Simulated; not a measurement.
# Charge state 0 of Hf_Zn in ZnS (F-43m)

Wanted: the geometry of Hf_Zn at charge 0 in ZnS (F-43m), and the states that it brings. We take a cell of 54 host atoms with 1 Zn taken out and 1 Hf put in.

Method: plane-wave PAW DFT, r2SCAN; relaxation and single points of a defect supercell.

## 1. The structure

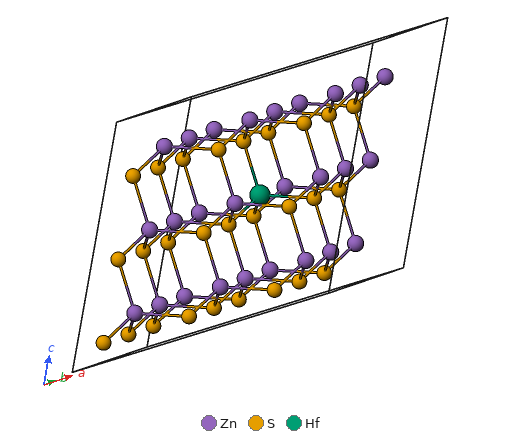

The cell as given, slightly off an axis (zinc purple, sulfur orange, hafnium teal).

The cell holds 54 atoms: 26 Zn, 27 S and 1 Hf. Cell: a = 11.435 Å, b = 11.435 Å, c = 11.435 Å, α = 60.0°, β = 60.0°, γ = 60.0°. It derives from ZnS (space group F-43m). Nearest the centre at fractional (0.667, 0.333, 0.667): Hf47 at 0.00 Å, S22 at 2.33 Å, S40 at 2.33 Å, S24 at 2.33 Å, S28 at 2.33 Å, Zn43 at 3.81 Å, Zn35 at 3.81 Å, Zn11 at 3.81 Å.

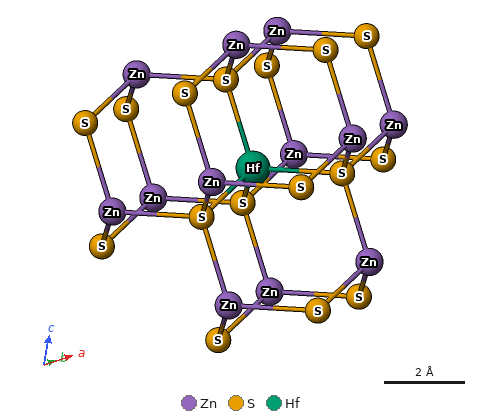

The atoms within 5 Å of the centre.

Screening for the image-charge correction: ε∞ = 6.09, ε0 = 9.21, computed on the host (DFPT, PBEsol, on the r2SCAN cell), and a cell off the functional's own equilibrium shifts the ionic part.

The cell's shortest repeat is 11.4 Å.

The total moment is held at 2 μB.

## 2. Relaxation, r2SCAN

Each atom starts 0.05 Å or so off its site in a random direction: a symmetric start keeps its symmetry, and would miss off-centre moves and Jahn–Teller distortions. Forces are taken at one point at (¼, ¼, ¼). The moment is locked at 2 μB to get this spin state; other moments, where tried, are runs of their own.

Input file q0_M2.relax/input.yaml:

```yaml
crystal:
  lattice:
    - [0.0, 8.08548368, 8.08548368]
    - [8.08548368, 0.0, 8.08548368]
    - [8.08548368, 8.08548368, 0.0]
  atoms:
    - { symbol: Zn, position: [0.0, 0.0, 0.0] }
    - { symbol: S, position: [0.25, 0.25, 0.25] }
    - { symbol: Zn, position: [0.0, 0.0, 0.33333333] }
    - { symbol: S, position: [0.25, 0.25, 0.58333333] }
    - { symbol: Zn, position: [0.0, 0.0, 0.66666667] }
    - { symbol: S, position: [0.25, 0.25, 0.91666667] }
    - { symbol: Zn, position: [0.0, 0.33333333, 0.0] }
    - { symbol: S, position: [0.25, 0.58333333, 0.25] }
    - { symbol: Zn, position: [0.0, 0.33333333, 0.33333333] }
    - { symbol: S, position: [0.25, 0.58333333, 0.58333333] }
    - { symbol: Zn, position: [0.0, 0.33333333, 0.66666667] }
    - { symbol: S, position: [0.25, 0.58333333, 0.91666667] }
    - { symbol: Zn, position: [0.0, 0.66666667, 0.0] }
    - { symbol: S, position: [0.25, 0.91666667, 0.25] }
    - { symbol: Zn, position: [0.0, 0.66666667, 0.33333333] }
    - { symbol: S, position: [0.25, 0.91666667, 0.58333333] }
    - { symbol: Zn, position: [0.0, 0.66666667, 0.66666667] }
    - { symbol: S, position: [0.25, 0.91666667, 0.91666667] }
    - { symbol: Zn, position: [0.33333333, 0.0, 0.0] }
    - { symbol: S, position: [0.58333333, 0.25, 0.25] }
    - { symbol: Zn, position: [0.33333333, 0.0, 0.33333333] }
    - { symbol: S, position: [0.58333333, 0.25, 0.58333333] }
    - { symbol: Zn, position: [0.33333333, 0.0, 0.66666667] }
    - { symbol: S, position: [0.58333333, 0.25, 0.91666667] }
    - { symbol: Zn, position: [0.33333333, 0.33333333, 0.0] }
    - { symbol: S, position: [0.58333333, 0.58333333, 0.25] }
    - { symbol: Zn, position: [0.33333333, 0.33333333, 0.33333333] }
    - { symbol: S, position: [0.58333333, 0.58333333, 0.58333333] }
    - { symbol: Zn, position: [0.33333333, 0.33333333, 0.66666667] }
    - { symbol: S, position: [0.58333333, 0.58333333, 0.91666667] }
    - { symbol: Zn, position: [0.33333333, 0.66666667, 0.0] }
    - { symbol: S, position: [0.58333333, 0.91666667, 0.25] }
    - { symbol: Zn, position: [0.33333333, 0.66666667, 0.33333333] }
    - { symbol: S, position: [0.58333333, 0.91666667, 0.58333333] }
    - { symbol: Zn, position: [0.33333333, 0.66666667, 0.66666667] }
    - { symbol: S, position: [0.58333333, 0.91666667, 0.91666667] }
    - { symbol: Zn, position: [0.66666667, 0.0, 0.0] }
    - { symbol: S, position: [0.91666667, 0.25, 0.25] }
    - { symbol: Zn, position: [0.66666667, 0.0, 0.33333333] }
    - { symbol: S, position: [0.91666667, 0.25, 0.58333333] }
    - { symbol: Zn, position: [0.66666667, 0.0, 0.66666667] }
    - { symbol: S, position: [0.91666667, 0.25, 0.91666667] }
    - { symbol: Zn, position: [0.66666667, 0.33333333, 0.0] }
    - { symbol: S, position: [0.91666667, 0.58333333, 0.25] }
    - { symbol: Zn, position: [0.66666667, 0.33333333, 0.33333333] }
    - { symbol: S, position: [0.91666667, 0.58333333, 0.58333333] }
    - { symbol: Hf, position: [0.66666667, 0.33333333, 0.66666667] }
    - { symbol: S, position: [0.91666667, 0.58333333, 0.91666667] }
    - { symbol: Zn, position: [0.66666667, 0.66666667, 0.0] }
    - { symbol: S, position: [0.91666667, 0.91666667, 0.25] }
    - { symbol: Zn, position: [0.66666667, 0.66666667, 0.33333333] }
    - { symbol: S, position: [0.91666667, 0.91666667, 0.58333333] }
    - { symbol: Zn, position: [0.66666667, 0.66666667, 0.66666667] }
    - { symbol: S, position: [0.91666667, 0.91666667, 0.91666667] }
  host:
    repeats: [3, 3, 3]
    atoms:
      - { symbol: Zn, position: [0.0, 0.0, 0.0] }
      - { symbol: S, position: [0.75, 0.75, 0.75] }
basis:
  ecutwfc: 500
  xc_grid: 2
hamiltonian:
  xc: r2scan
  pseudopotentials: { kind: paw, paw: { folder: soft_1 } }
kpoints:
  mp_grid: { grid: [1, 1, 1], shift: [0.25, 0.25, 0.25] }
magnetization:
  spin_polarized: true
  initial_magnetization: 2
  spin_locking: { lock_magnetization: hard }
scf:
  occupations: { method: fixed }
  max_iter: 80
output:
  forces: true
  charged_corrections:
    epsilon: 6.09
    static_epsilon: 9.21
    defect_position: [0.666667, 0.333333, 0.666667]
relax:
  f_tol: 0.02
  max_steps: 80
  random_displacement: { amplitude: 0.05, seed: 2750 }
checkpoint:
  write: "../q0_M2.relax.run"
  compress: false
  write_wavefunctions: true
  write_every: 100000
```

Command:

```
dft run input.yaml --threads 4 --pin off --max-ram 15073MiB --backend cpu --events-out ev --progress --plain --runs-dir out
```

Numbers of over 12 decimals in the logs are rounded to 6 here.

Log:

```text
[... repeated set-up lines and file paths are left out, and long positions are rounded to six places ...]
Warning: This run holds its total moment fixed (magnetization.spin_locking.lock_magnetization: hard) and mixes its density by anderson or broyden (scf.mixing.algorithm, typed or taken by auto). [...]
Engine: dft, x86_64-unknown-linux-gnu
Pseudopotentials: kind: paw
Pseudopotential: Zn, paw, valence charge 12, recommended cutoff 500 eV (meta_gga), soft_1/Zn.paw
Pseudopotential: S, paw, valence charge 6, recommended cutoff 500 eV (meta_gga), soft_1/S.paw
Pseudopotential: Hf, paw, valence charge 26, recommended cutoff 500 eV (meta_gga), soft_1/Hf.paw
Functional definition: r2SCAN
  parameter k0 = 0.174
  parameter k1 = 0.065
  parameter a1 = 4.9479
  exchange = r2scan_x(k0 = k0, k1 = k1, a1 = a1)
  correlation = r2scan_c
Crystal: 54 atoms, lattice volume = 1057.178 Å³
Basis set: ecut = 500 eV, 26813 PW (Γ), exchange–correlation on 180×180×180 points (8 copies of the dense FFT grid, shifted against one another)
Bands: 305, of which v1, the nominal top of the filled ones, is band 250 counted from 1 (249 counted from 0)
Symmetry: 1 space group operations
k-points: 1
Non-local potential: Zn, projectors of the file, l = 0: 2, l = 1: 2, l = 2: 3, l = 3: 1
Non-local potential: S, projectors of the file, l = 0: 2, l = 1: 2, l = 2: 1
Non-local potential: Hf, projectors of the file, l = 0: 3, l = 1: 2, l = 2: 2, l = 3: 3
PAW form: soft (Blöchl's): semilocal exchange-correlation on the pseudo side does not see the compensation charge
PAW frozen core: Zn, regenerated for the run's functional (the file was generated under x = pbe(κ = 0.804, μ = 0.219515), c = pbe(β = 0.066725))
PAW frozen core: S, regenerated for the run's functional (the file was generated under x = pbe(κ = 0.804, μ = 0.219515), c = pbe(β = 0.066725))
PAW frozen core: Hf, regenerated for the run's functional (the file was generated under x = pbe(κ = 0.804, μ = 0.219515), c = pbe(β = 0.066725))
PAW one-centre angular grid: Zn, 590 points (default); XC on 160 Gauss nodes
PAW one-centre angular grid: S, 302 points (default); XC on 160 Gauss nodes
PAW one-centre angular grid: Hf, 974 points (default); XC on 224 Gauss nodes
Initial density: superposition of atomic densities (chi_scale 0.1, normalization cell, long waves kept (reshape's long-wave potential 0.21 eV rms))
Starting moments: Σ|m| = 2 μB on 54 of 54 sites
Initial wavefunctions: pseudopotential atomic-orbital guess
Functional: x = r2scan, c = r2scan; τ floored in thin density (d = 2e-4 eV/Å³)
SCF iter   1: F=—  HF=-126716.738753 eV  |F-HF|=—  |Δ(HF+E_count)|=         —  Δρ=3.20e-2 (↑3.20e-2 ↓3.01e-2)  dr2=7.68e1  dr2_τ=6.49e-1  dr2_m=3.04e-1  M=2.000 μB ∫|m|=2.054 μB  β_m=1.20  ethr=3.10e-3  ⟨swp⟩=5.0  Hψ=2208  notcnv=0  defer=102
preconditioner: auto → Resta (q_TF=auto, 2.408 Å⁻¹)  ε∞=5.7  [insulator: Δε(μ)=0.171 eV  Ē_g=11.729 eV  n_scr=258 (ndim 8)  ℏωp=25.3 eV  f_vac=0.000  ε∞_Penn≈5.7]
spin=Collinear: Resta preconditioning applied to the charge; magnetization (m = ρ↑ − ρ↓) channel mixes plain (no charge-response kernel on spin).
SCF iter   2: F=—  HF=-126707.766611 eV  |F-HF|=—  |Δ(HF+E_count)|=    8.97e0  Δρ=1.69e-2 (↑1.69e-2 ↓1.66e-2)  dr2=1.51e1  dr2_τ=2.09e-1  dr2_m=2.84e-2  M=2.000 μB ∫|m|=2.180 μB  β_m=1.20  ethr=3.10e-3  ⟨swp⟩=4.5  Hψ=1198  notcnv=0  defer=102  κ⁻¹=1.0e0(r=1)
SCF iter   3: F=—  HF=-126706.509186 eV  |F-HF|=—  |Δ(HF+E_count)|=    1.26e0  Δρ=9.20e-3 (↑8.57e-3 ↓9.20e-3)  dr2=3.97e0  dr2_τ=2.97e-2  dr2_m=1.62e-2  M=2.000 μB ∫|m|=2.252 μB  β_m=1.20  ethr=3.01e-3  ⟨swp⟩=3.0  Hψ=1076  notcnv=0  defer=104  κ⁻¹=4.9e-2(r=2)
SCF iter   4: F=—  HF=-126706.249027 eV  |F-HF|=—  |Δ(HF+E_count)|=   2.60e-1  Δρ=4.00e-3 (↑4.00e-3 ↓3.97e-3)  dr2=7.37e-1  dr2_τ=2.26e-3  dr2_m=3.18e-3  M=2.000 μB ∫|m|=2.229 μB  β_m=1.20  ethr=7.94e-4  ⟨swp⟩=3.0  Hψ=1196  notcnv=0  defer=102  κ⁻¹=9.0e-3(r=3)
SCF iter   5: F=—  HF=-126706.339292 eV  |F-HF|=—  |Δ(HF+E_count)|=   9.03e-2  Δρ=2.20e-3 (↑1.92e-3 ↓2.20e-3)  dr2=3.02e-1  dr2_τ=3.99e-3  dr2_m=2.99e-3  M=2.000 μB ∫|m|=2.172 μB  β_m=1.20  ethr=1.47e-4  ⟨swp⟩=3.0  Hψ=1101  notcnv=0  defer=106  κ⁻¹=7.7e-4(r=4)
SCF iter   6: F=—  HF=-126706.342083 eV  |F-HF|=—  |Δ(HF+E_count)|=   2.79e-3  Δρ=9.41e-4 (↑9.41e-4 ↓8.83e-4)  dr2=3.58e-2  dr2_τ=4.17e-4  dr2_m=1.58e-3  M=2.000 μB ∫|m|=2.187 μB  β_m=1.20  ethr=6.04e-5  ⟨swp⟩=4.0  Hψ=1028  notcnv=0  defer=106  κ⁻¹=4.7e-4(r=5)
SCF iter   7: F=—  HF=-126706.345609 eV  |F-HF|=—  |Δ(HF+E_count)|=   3.53e-3  Δρ=7.09e-4 (↑6.77e-4 ↓7.09e-4)  dr2=2.76e-2  dr2_τ=1.65e-4  dr2_m=6.95e-5  M=2.000 μB ∫|m|=2.199 μB  β_m=1.20  ethr=7.15e-6  ⟨swp⟩=2.5  Hψ=1097  notcnv=0  defer=106  κ⁻¹=7.1e-5(r=6)
SCF iter   8: F=—  HF=-126706.344502 eV  |F-HF|=—  |Δ(HF+E_count)|=   1.11e-3  Δρ=3.90e-4 (↑3.31e-4 ↓3.90e-4)  dr2=4.21e-3  dr2_τ=2.45e-5  dr2_m=5.71e-5  M=2.000 μB ∫|m|=2.196 μB  β_m=1.20  ethr=5.52e-6  ⟨swp⟩=3.5  Hψ=1024  notcnv=0  defer=106  κ⁻¹=4.3e-5(r=7)
SCF iter   9: F=—  HF=-126706.346279 eV  |F-HF|=—  |Δ(HF+E_count)|=   1.78e-3  Δρ=1.46e-4 (↑1.43e-4 ↓1.46e-4)  dr2=7.19e-4  dr2_τ=7.97e-6  dr2_m=4.15e-6  M=2.000 μB ∫|m|=2.196 μB  β_m=1.20  ethr=8.43e-7  ⟨swp⟩=2.0  Hψ=1144  notcnv=0  defer=106  κ⁻¹=3.7e-6(r=8)
SCF iter  10: F=—  HF=-126706.346588 eV  |F-HF|=—  |Δ(HF+E_count)|=   3.08e-4  Δρ=1.06e-4 (↑1.01e-4 ↓1.06e-4)  dr2=4.13e-4  dr2_τ=6.08e-6  dr2_m=3.43e-6  M=2.000 μB ∫|m|=2.196 μB  β_m=1.20  ethr=1.44e-7  ⟨swp⟩=2.0  Hψ=978  notcnv=0  defer=106  κ⁻¹=8.5e-6(r=8)
SCF iter  11: F=—  HF=-126706.346742 eV  |F-HF|=—  |Δ(HF+E_count)|=   1.54e-4  Δρ=3.20e-5 (↑3.03e-5 ↓3.20e-5)  dr2=4.70e-5  dr2_τ=4.09e-7  dr2_m=1.10e-6  M=2.000 μB ∫|m|=2.195 μB  β_m=1.20  ethr=8.26e-8  ⟨swp⟩=2.5  Hψ=1015  notcnv=0  defer=106  κ⁻¹=6.7e-6(r=8)
SCF iter  12: F=—  HF=-126706.346741 eV  |F-HF|=—  |Δ(HF+E_count)|=   1.03e-6  Δρ=1.71e-5 (↑1.71e-5 ↓1.68e-5)  dr2=1.15e-5  dr2_τ=1.19e-7  dr2_m=2.40e-7  M=2.000 μB ∫|m|=2.195 μB  β_m=1.20  ethr=9.40e-9  ⟨swp⟩=2.0  Hψ=1001  notcnv=0  defer=106  κ⁻¹=9.0e-6(r=8)
SCF iter  13: F=-126706.346747 eV  HF=-126706.346744 eV  |F-HF|=2.88e-6  |Δ(HF+E_count)|=   3.72e-6  Δρ=1.01e-5 (↑9.93e-6 ↓1.01e-5)  dr2=3.26e-6  dr2_τ=2.98e-8  dr2_m=4.09e-8  M=2.000 μB ∫|m|=2.195 μB  ethr=2.00e-9  ⟨swp⟩=4.0  Hψ=2118  notcnv=0
SCF 1 converged in 13 iterations: F = -126706.346747 eV  dr2 = 3.26e-6
  greatest PAW one-centre occupation: 0.998 electrons in one spin orbital (limit 2), on the Hf atom at site 46 (counted from 0), in its partial waves of l = 3
[...]
SCF iter   1: F=—  HF=-126707.213287 eV  |F-HF|=—  |Δ(HF+E_count)|=         —  Δρ=2.40e-4 (↑2.03e-4 ↓2.40e-4)  dr2=1.31e-3  dr2_τ=1.36e-3  dr2_m=2.00e-5  M=2.000 μB ∫|m|=2.190 μB  β_m=1.20  ethr=4.81e-6  ⟨swp⟩=6.0  Hψ=1525  notcnv=0  defer=106
SCF iter   2: F=—  HF=-126707.217754 eV  |F-HF|=—  |Δ(HF+E_count)|=   4.47e-3  Δρ=1.60e-4 (↑1.60e-4 ↓1.52e-4)  dr2=4.89e-4  dr2_τ=2.50e-6  dr2_m=6.62e-7  M=2.000 μB ∫|m|=2.191 μB  β_m=1.20  ethr=2.63e-7  ⟨swp⟩=2.5  Hψ=1175  notcnv=0  defer=106  κ⁻¹=1.0e0(r=1)
SCF iter   3: F=—  HF=-126707.217795 eV  |F-HF|=—  |Δ(HF+E_count)|=   4.14e-5  Δρ=1.08e-4 (↑1.05e-4 ↓1.08e-4)  dr2=2.36e-4  dr2_τ=1.01e-6  dr2_m=1.33e-7  M=2.000 μB ∫|m|=2.191 μB  β_m=1.20  ethr=9.79e-8  ⟨swp⟩=1.5  Hψ=516  notcnv=0  defer=103  κ⁻¹=2.8e-2(r=2)
SCF iter   4: F=—  HF=-126707.217853 eV  |F-HF|=—  |Δ(HF+E_count)|=   5.82e-5  Δρ=2.20e-5 (↑2.17e-5 ↓2.20e-5)  dr2=2.51e-5  dr2_τ=6.61e-8  dr2_m=2.02e-7  M=2.000 μB ∫|m|=2.191 μB  β_m=1.20  ethr=4.71e-8  ⟨swp⟩=2.0  Hψ=1014  notcnv=0  defer=97  κ⁻¹=1.4e-3(r=3)
SCF iter   5: F=—  HF=-126707.218536 eV  |F-HF|=—  |Δ(HF+E_count)|=   6.82e-4  Δρ=1.43e-5 (↑1.43e-5 ↓1.42e-5)  dr2=1.23e-5  dr2_τ=2.50e-8  dr2_m=4.31e-8  M=2.000 μB ∫|m|=2.191 μB  β_m=1.20  ethr=5.03e-9  ⟨swp⟩=2.0  Hψ=766  notcnv=0  defer=96  κ⁻¹=1.4e-3(r=4)
SCF iter   6: F=—  HF=-126707.218537 eV  |F-HF|=—  |Δ(HF+E_count)|=   9.48e-7  Δρ=4.76e-6 (↑4.40e-6 ↓4.76e-6)  dr2=1.03e-6  dr2_τ=7.41e-9  dr2_m=2.69e-8  M=2.000 μB ∫|m|=2.191 μB  β_m=1.20  ethr=2.47e-9  ⟨swp⟩=2.0  Hψ=1014  notcnv=0  defer=96  κ⁻¹=1.8e-4(r=5)
SCF iter   7: F=—  HF=-126707.218537 eV  |F-HF|=—  |Δ(HF+E_count)|=   1.53e-7  Δρ=3.79e-6 (↑3.79e-6 ↓3.62e-6)  dr2=5.28e-7  dr2_τ=1.92e-9  dr2_m=1.84e-9  M=2.000 μB ∫|m|=2.191 μB  β_m=1.20  ethr=2.06e-10  ⟨swp⟩=2.0  Hψ=1001  notcnv=0  defer=96  κ⁻¹=5.4e-5(r=6)
SCF iter   8: F=—  HF=-126707.218537 eV  |F-HF|=—  |Δ(HF+E_count)|=   1.48e-7  Δρ=1.57e-6 (↑1.30e-6 ↓1.57e-6)  dr2=7.66e-8  dr2_τ=4.46e-10  dr2_m=1.63e-9  M=2.000 μB ∫|m|=2.191 μB  β_m=1.20  ethr=2.00e-11  ⟨swp⟩=2.5  Hψ=2204  notcnv=0  κ⁻¹=1.0e-5(r=7)
SCF iter   9: F=-126707.218537 eV  HF=-126707.218537 eV  |F-HF|=6.21e-9  |Δ(HF+E_count)|=   3.85e-8  Δρ=7.89e-7 (↑7.21e-7 ↓7.89e-7)  dr2=2.70e-8  dr2_τ=9.60e-11  dr2_m=1.66e-10  M=2.000 μB ∫|m|=2.191 μB  ethr=1.53e-11  ⟨swp⟩=4.0  Hψ=1872  notcnv=0
SCF 4 converged in 9 iterations: F = -126707.218537 eV  dr2 = 2.70e-8
relax step   4: F+E_penalty+E_count = -126707.21853705 eV  Δ(F+E_penalty+E_count) = -1.706e-3 eV  max|allowed force component| = 9.921e-3 eV/Å  Δτ_max = 0.0077 Å  (9 SCF iters, accepted)
NSCF: frozen V_eff on 1 k-points
the band table was solved once a step of the walk had ended and its energy, with any forces and stress, was formed, with the checks that follow a solve (2679 applications of the Hamiltonian). They found nothing against the state; [...]
iter 1 solved again at ethr=5.40e-12 eV; its pass at ethr=3.10e-3 eV (dr2=2.70e-8 eV) is discarded
SCF iter   1: F=—  HF=-126707.218537 eV  |F-HF|=—  |Δ(HF+E_count)|=         —  Δρ=7.90e-7 (↑7.21e-7 ↓7.90e-7)  dr2=2.70e-8  dr2_τ=9.61e-11  dr2_m=1.66e-10  M=2.000 μB ∫|m|=2.191 μB  β_m=1.20  ethr=5.40e-12  ⟨swp⟩=2.5  Hψ=2193  notcnv=0
SCF iter   2: F=-126707.218537 eV  HF=-126707.218537 eV  |F-HF|=4.41e-9  |Δ(HF+E_count)|=   3.86e-9  Δρ=5.85e-7 (↑5.74e-7 ↓5.85e-7)  dr2=1.72e-8  dr2_τ=4.71e-11  dr2_m=1.16e-11  M=2.000 μB ∫|m|=2.191 μB  ethr=5.40e-12  ⟨swp⟩=3.0  Hψ=1373  notcnv=0
SCF 5 converged in 2 iterations: F = -126707.218537 eV  dr2 = 1.72e-8
NSCF: frozen V_eff on 1 k-points
the band table was solved once a step of the walk had ended and its energy, with any forces and stress, was formed, with the checks that follow a solve (1855 applications of the Hamiltonian). They found nothing against the state; [...]
SCF converged after 2 iterations
Stability not checked: this state was not tested for a lower state beside it, because the mixer in use, unlike msr1, does not test its closes by its own steps (another_mixer; see scf.mixing.algorithm and scf.lower_state_search)
Magnetization: 2.0000 μB (251.0000 up, 249.0000 down)
Absolute magnetization: 2.2179 μB (∫|ρ↑−ρ↓|, with the PAW one-centre terms)
Spin contamination: 0.0087 ħ² per cell (⟨S²⟩ above its minimum at these occupations)
Per-site moments (μB) at R_I (Å): [(9.080068482947225e-5, 0.958496), (0.00301811, 0.952625), (6.901739184342496e-5, 0.960026), [... 51 left out ...]
Free energy (F): -126707.218537 eV
Harris-Foulkes:  -126707.218537 eV  (|F-HF|=4.41e-9)
Internal energy: -126707.218537 eV  (E = F + TS)
E sigma→0 (E₀):  -126707.218537 eV
Fermi energy:    8.564774 (↑ 8.564774, ↓ 5.738601) eV
--- Per-component energies (eV) ---
  E_band       = -207.006494
  E_kinetic    = 7085.815568
  E_local      = -67758.132812  (includes V_loc(G=0)·N_el)
  E_nonlocal   = 22468.520424
  E_hartree    = 26755.663933
  E_xc         = -4344.600594
  E_vxc        = -4030.963756  (∫ρ·V_xc dr)
  E_paw        = -74204.900408  (= ΣΔE_a)
  E_vpaw       = -11679.756268  (= ΣTr[D̂ρ^β])
  E_aug_tail   = 0.001874  (compensation charges beyond the density's cutoff)
  E_vtau       = 196.182633  (kinetic-family band-sum trace: ∫τ·v_τ [+ j·A + Jᵃ·Aᵃ] dr)
  E_ewald      = -36702.196338
  E_core_change = -7.390186  (= ΣΔE_core)
  E_smearing   = -0.000000  (= −TS)
  E_closure    = 0.000000  (closes the sum)
  Σ components = -126707.218537   (vs F -126707.218537, Δ=0.00e0)
--- Forces (eV/Å), atoms counted from 1 ---
  atom   1  Zn     0.00373422     0.00022745     0.00443133
  atom   2  S     -0.00228514    -0.00696220    -0.00238427
  [... 8 atoms left out ...]
  atom  11  Zn    -0.00064018     0.00232918     0.00993787
  [... 10 atoms left out ...]
  atom  22  S      0.00102817    -0.00274829     0.00256220
  [... 1 atom left out ...]
  atom  24  S     -0.00662351    -0.00870802    -0.00343335
  atom  25  Zn     0.00366804     0.00938641     0.00335496
  [... 2 atoms left out ...]
  atom  28  S     -0.00852721     0.00472610     0.00282791
  [... 6 atoms left out ...]
  atom  35  Zn     0.00479655    -0.00813244    -0.00207895
  [... 4 atoms left out ...]
  atom  40  S      0.00023256    -0.00907659    -0.00125014
  [... 2 atoms left out ...]
  atom  43  Zn     0.00444817     0.00452346     0.00322805
  [... 3 atoms left out ...]
  atom  47  Hf    -0.00528068    -0.00081979    -0.00099909
  [... 5 atoms left out ...]
  atom  53  Zn     0.00196868    -0.00564155    -0.00121164
  [... 1 atom left out ...]
  max |Σ_I F_I| component: 7.65e-4 eV/Å
--- Band table (eV) ---
  k-point 0 ↑: bands = ["-55.7406", "-24.0288", "-24.0108", "-24.0107", [... 297 left out ...] "12.9645", "13.0679", "13.0690", "13.1931"]
  k-point 0 ↓: bands = ["-55.3013", "-23.3313", "-23.2713", "-23.2703", [... 297 left out ...] "12.9944", "13.1167", "13.1179", "13.2235"]
--- Relaxed structure (4 steps of the walk, 4 accepted, 0 SCFs on fresh bases) ---
  F+E_penalty+E_count = -126707.21853705 eV   max|allowed force component| = 9.921e-3 eV/Å
  atoms:
    - { symbol: Zn, position: [-0.000918, -0.000348, -7.941497708853636e-5] }
    - { symbol: S, position: [0.249959, 0.249778, 0.250510] }
    [... 8 atoms left out ...]
    - { symbol: Zn, position: [0.002504, 0.333320, 0.667211] }
    [... 10 atoms left out ...]
    - { symbol: S, position: [0.578372, 0.245256, 0.579137] }
    [... 1 atom left out ...]
    - { symbol: S, position: [0.579068, 0.246089, 0.929624] }
    - { symbol: Zn, position: [0.330032, 0.333158, 0.003110] }
    [... 2 atoms left out ...]
    - { symbol: S, position: [0.579212, 0.595851, 0.579780] }
    [... 6 atoms left out ...]
    - { symbol: Zn, position: [0.330413, 0.669401, 0.666829] }
    [... 4 atoms left out ...]
    - { symbol: S, position: [0.928660, 0.246152, 0.579793] }
    [... 2 atoms left out ...]
    - { symbol: Zn, position: [0.666360, 0.333272, 0.003551] }
    [... 3 atoms left out ...]
    - { symbol: Hf, position: [0.666115, 0.333322, 0.667095] }
    [... 5 atoms left out ...]
    - { symbol: Zn, position: [0.666615, 0.669585, 0.667212] }
    [... 1 atom left out ...]
```

Wall time 3.5 min (4 threads of Intel Xeon 6975P-C (Granite Rapids), shared host); peak memory 5.1 GiB; 13 min of CPU time.

[end of part 1 of 2]

[Logs are printed without paths, hosts, clocks, repeated set-up lines and the standing remarks that a program may print on its own settings, such as how far it seeks lower states.]

[Hosts, paths, dates, database ids (printed as entryN), source tags and the programs' standing remarks are cut or masked in the printed files.]

[A defect's name tells the site on which it was built; relaxed atoms can leave that site.]

[For some hosts the program warned that the k-mesh of the response run may be too coarse for force constants and the static dielectric constant; such warnings are not shown here.]
